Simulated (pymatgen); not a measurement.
# V₂O₅: X-ray and neutron lines compared

V₂O₅ (space group Pmmn, No. 59), a = 3.564 Å, b = 11.512 Å and c = 4.368 Å. The two patterns below are simulations from the same structure, for X-rays of 1 Å and neutrons of 1.5402 Å (without magnetic scattering). The axis d doesn’t depend on the wavelength, so lines of the same planes stand at the same place.

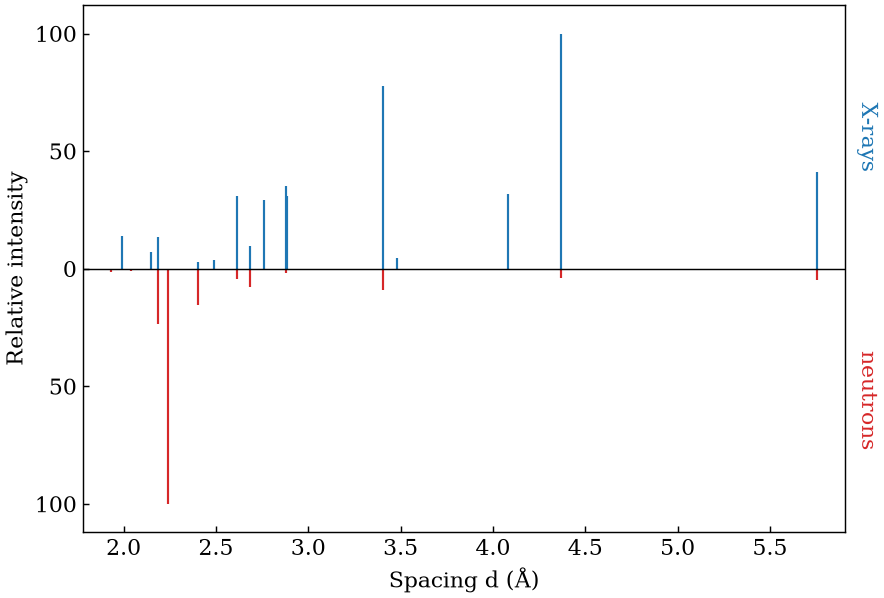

In the range that both cover, (001) (d = 4.368 Å) is the strongest line with X-rays and (131) (d = 2.241 Å) with neutrons. (001) goes from 100 % with X-rays to 4 % with neutrons. X-rays scatter from electrons, so V with 23 of them outweighs O with 8, and the atoms' scattering falls off towards small d. Neutrons scatter from nuclei, without such a fall-off, and with scattering lengths that have nothing to do with the number of electrons: −0.4 fm for V and 5.8 fm for O. The negative sign of V means a phase opposite to that of the other nuclei. The X-ray pattern was computed with B factors of 1.5 to 2.2 Å², the neutron pattern with B factors of 1.5 to 2.0 Å². Both patterns are scaled to their strongest line in the range shown; lines under about 1 % are missing.

Run times and hardware (pymatgen, V2O5), all on 1 thread of Arm Neoverse V2, shared host:

| run | wall time |
| --- | --- |
| X-ray powder pattern | 1.4 s |
| neutron powder pattern | 1.3 s |
